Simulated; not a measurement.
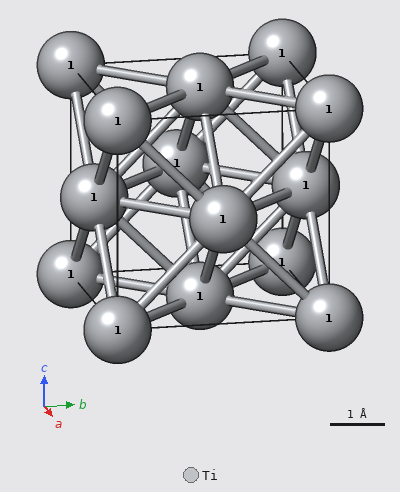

*The structure (ball-and-stick view of the cell 4 times as large as that of the calculation, set on its symmetry axes, seen slightly off an axis; atoms are numbered from 1 in the order of the input).*

# Ti: single-point calculation

System: Ti (Fm-3m, 1 atom in the cell).
Method: DFT, r2SCAN, plane waves, PAW, no spin polarisation.

The structure derives from an entry of the Crystallography Open Database. Figures and captions count atoms from 1; the log counts them from 0 in places.

### The input
```yaml
crystal:
  lattice:
    - [0.0, 2.0114229794, 2.0114229794]
    - [2.0114229794, 0.0, 2.0114229794]
    - [2.0114229794, 2.0114229794, 0.0]
  atoms:
    - { symbol: Ti, position: [0.0, 0.0, 0.0] }
basis:
  ecutwfc: 500
kpoints:
  mp_grid: { grid: [14, 14, 14] }
hamiltonian:
  xc: r2scan
scf:
  occupations: { method: gaussian, width: 0.1 }
  convergence: { dr2_threshold: 1.0e-05 }
output:
  forces: true
  eigenvalues: true
  stress: true
```

Run as:
```bash
dft run input.yaml --threads 1 --pin off --max-ram 2560MiB --backend cpu --events-out ev --progress --plain --runs-dir out
```

### What the program printed
```
Warning: scf.convergence.dr2_threshold = 1e-5 eV is looser than this run's default, which is 1e-7 eV or tighter. The error in the forces grows as the threshold's square root, so leave the key out unless less accurate forces are enough
Warning: output.stress: scf.convergence.dr2_threshold = 1e-5 eV is looser than the 1e-10 eV advised for a printed stress (1e-10 eV for each atom of the cell: 1). What an SCF threshold leaves in a stress goes as its square root, and in the free energy as the threshold itself, and one threshold admits the most on a small cell: of the crystals measured, under no hybrid functional and no lock of the moments, on runs that ended without the residual-converged pass, on stresses that held no estimate of that error, the worst erred by over 100 MPa in a component at 1e-7 eV an atom and by under 5 at 1e-10. Set scf.convergence.dr2_threshold to 1e-10 eV or tighter. The threshold is an SCF's pass mark: one that does not reach it within its budget of iterations ends unconverged, or closes short of it on a stop that the run arms, and scf.convergence.dr2_threshold's page says what that costs each kind of run
Engine: dft, x86_64-unknown-linux-gnu
Pseudopotentials: kind: paw
Pseudopotential: Ti, paw, valence charge 12, recommended cutoff 500 eV (meta_gga), Ti.paw
Functional definition: r2SCAN
  parameter k0 = 0.174
  parameter k1 = 0.065
  parameter a1 = 4.9479
  exchange = r2scan_x(k0 = k0, k1 = k1, a1 = a1)
  correlation = r2scan_c
Crystal: 1 atoms, lattice volume = 16.276 Å³
Basis set: ecut = 500 eV, 411 PW (Γ), exchange–correlation on 96×96×96 points (64 copies of the dense FFT grid, shifted against one another)
Bands: 10, of which v1, the nominal top of the filled ones, is band 6 counted from 1 (5 counted from 0)
Symmetry: 48 space group operations
Space group: Fm-3m (ITA 225), of the structure as read, at distance tolerance 2.5e-5 Å
k-points: 104 of 2744
Non-local potential: Ti, projectors of the file, l = 0: 3, l = 1: 2, l = 2: 3, l = 3: 1
PAW form: soft (Blöchl's): semilocal exchange-correlation on the pseudo side does not see the compensation charge
PAW frozen core: Ti, regenerated for the run's functional (the file was generated under x = pbe(κ = 0.804, μ = 0.2195149727645171), c = pbe(β = 0.06672455060314922))
PAW one-centre angular grid: Ti, 590 points (default); XC on 160 Gauss nodes
Initial density: superposition of atomic densities (neutral atoms: chi_scale 0, normalization atom), corrected by the library's trained network
Initial wavefunctions: pseudopotential atomic-orbital guess
Functional: x = r2scan, c = r2scan; τ floored in thin density (d = 2e-4 eV/Å³)
SCF iter   1: F=—  HF=-2504.247949 eV  |F-HF|=—  |Δ(HF+E_count)|=         —  Δρ=1.47e-2  dr2=3.12e-2  dr2_τ=1.01e-2  ethr=1.77e-3  ⟨swp⟩=4.5  Hψ=5646  notcnv=0
preconditioner: auto → none  [metal: Δε(μ)=0.016 eV  Ē_g=4.796 eV  σ=0.100 eV  W_gap=0.09  n_scr=0 (ndim 8)  ℏωp=18.4 eV  f_vac=0.000  D(μ)=1.67/eV (n_scr^D=14)]
SCF iter   2: F=—  HF=-2504.275486 eV  |F-HF|=—  |Δ(HF+E_count)|=   2.75e-2  Δρ=4.40e-3  dr2=1.82e-3  dr2_τ=6.75e-4  ethr=2.60e-4  ⟨swp⟩=2.7  Hψ=2801  notcnv=0  defer=7
SCF iter   3: F=—  HF=-2504.275420 eV  |F-HF|=—  |Δ(HF+E_count)|=   6.59e-5  Δρ=1.78e-3  dr2=1.71e-4  dr2_τ=6.65e-5  ethr=1.51e-5  ⟨swp⟩=3.0  Hψ=1866  notcnv=0  defer=7
SCF iter   4: F=—  HF=-2504.275877 eV  |F-HF|=—  |Δ(HF+E_count)|=   4.57e-4  Δρ=1.15e-4  dr2=9.72e-7  dr2_τ=3.67e-7  ethr=1.43e-6  ⟨swp⟩=2.0  Hψ=1640  notcnv=0  defer=7
iter 5 did not close the SCF: its close was put off for the readings that it lacked (scf_convergence_deferred on its scf_iter line)
SCF iter   5: F=-2504.275881 eV  HF=-2504.275881 eV  |F-HF|=7.85e-8  |Δ(HF+E_count)|=   4.37e-6  Δρ=2.77e-5  dr2=7.20e-8  dr2_τ=7.39e-9  ethr=8.10e-9  ⟨swp⟩=2.2  Hψ=1573  notcnv=0  defer=7
SCF iter   6: F=-2504.275881 eV  HF=-2504.275881 eV  |F-HF|=6.74e-9  |Δ(HF+E_count)|=   9.26e-8  Δρ=6.49e-6  dr2=4.35e-9  dr2_τ=4.73e-10  ethr=6.00e-10  ⟨swp⟩=1.3  Hψ=3204  notcnv=0
SCF 1 converged in 6 iterations: F = -2504.275881 eV  dr2 = 4.35e-9
  greatest PAW one-centre occupation: 1.000 electrons in one spin orbital (limit 2), on the Ti atom at site 0 (counted from 0), in its partial waves of l = 1
```

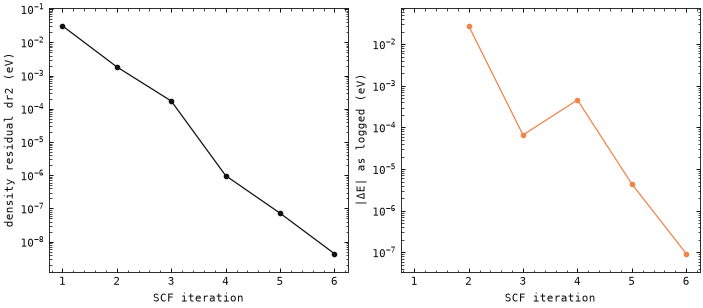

*Convergence of the self-consistent field: density residual dr2 and size of the energy change against the SCF iteration.*

The residual falls at every step.

```
SCF converged after 6 iterations
Free energy (F): -2504.275881 eV
Harris-Foulkes:  -2504.275881 eV  (|F-HF|=6.74e-9)
Internal energy: -2504.267447 eV  (E = F + TS)
E sigma→0 (E₀):  -2504.271664 eV
Entropy (-TS):   -0.008434 eV (-8.434 meV/atom)
Fermi energy:    14.310437 eV
--- Per-component energies (eV) ---
  E_band       = -156.957863
  E_kinetic    = 274.335370
  E_local      = -773.859781  (includes V_loc(G=0)·N_el)
  E_nonlocal   = 7.527938
  E_hartree    = 320.002559
  E_xc         = -93.347847
  E_vxc        = -133.515446  (∫ρ·V_xc dr)
  E_paw        = -1057.054129  (= ΣΔE_a)
  E_vpaw       = -180.654848  (= ΣTr[D̂ρ^β])
  E_aug_tail   = 0.000093  (compensation charges beyond the density's cutoff)
  E_vtau       = 9.205731  (kinetic-family band-sum trace: ∫τ·v_τ [+ j·A + Jᵃ·Aᵃ] dr)
  E_ewald      = -1181.618192
  E_core_change = -0.253457  (= ΣΔE_core)
  E_smearing   = -0.008434  (= −TS)
  E_closure    = -0.000000  (closes the sum)
  Σ components = -2504.275881   (vs F -2504.275881, Δ=0.00e0)
--- Forces (eV/Å), atoms counted from 1 ---
  atom   1  Ti    -0.00000000     0.00000000     0.00000000
  max |Σ_I F_I| component: 8.63e-32 eV/Å
--- Stress (GPa, compression-positive) ---
        8.070312       0.000000       0.000000
       -0.000000       8.070312       0.000000
       -0.000000       0.000000       8.070312
  P = ⅓ Tr σ = 8.0703 GPa (80.703 kbar)
--- Band table (eV; the first three rows and the last of 104) ---
  k-point 0: bands = ["-44.6384", "-19.3505", "-19.3505", "-19.3505", "7.6744", "15.3474", "15.3474", "15.3474", "17.3015", "17.3015"]
  k-point 1: bands = ["-44.6302", "-19.3948", "-19.3558", "-19.3558", "7.8577", "15.2255", "15.4139", "15.4139", "17.2560", "17.2560"]
  k-point 2: bands = ["-44.6073", "-19.5180", "-19.3708", "-19.3708", "8.3851", "14.9137", "15.5690", "15.5690", "17.1749", "17.1749"]
  k-point 103: bands = ["-44.4171", "-19.9567", "-19.8450", "-19.6600", "12.5008", "13.4696", "14.3156", "16.9465", "18.7030", "22.8631"]
```

### Key numbers

```json
{"quantity": "outcome", "value": "converged"}
{"quantity": "space group (tolerance 0.01 Å)", "value": "Fm-3m (225)"}
{"quantity": "electrons treated", "value": "12"}
{"quantity": "free energy", "value": "−2504.2759 eV"}
{"quantity": "Fermi energy", "value": "14.310 eV"}
{"quantity": "gap on the k-point mesh", "value": "none (metallic)"}
{"quantity": "pressure", "value": "8.07 GPa"}
{"quantity": "largest force (length of the vector)", "value": "under 0.001 eV/Å"}
{"quantity": "hardware", "value": "1 thread of Intel Xeon (Granite Rapids), 32 GiB of memory available, shared host"}
{"quantity": "wall time", "value": "1.6 s"}
{"quantity": "peak memory", "value": "0.4 GiB"}
```

### Notes

Settings chosen away from the usual ones: scf.convergence.dr2_threshold set to 1e-05; kpoints.mp_grid.grid set to [14, 14, 14] (from [18, 18, 18]). These settings are looser than, or depart from, a standard set-up, so the numbers are not reference values for this system. The program warns: the SCF threshold is loose for the printed forces; the SCF threshold is looser than advised for the printed stress.
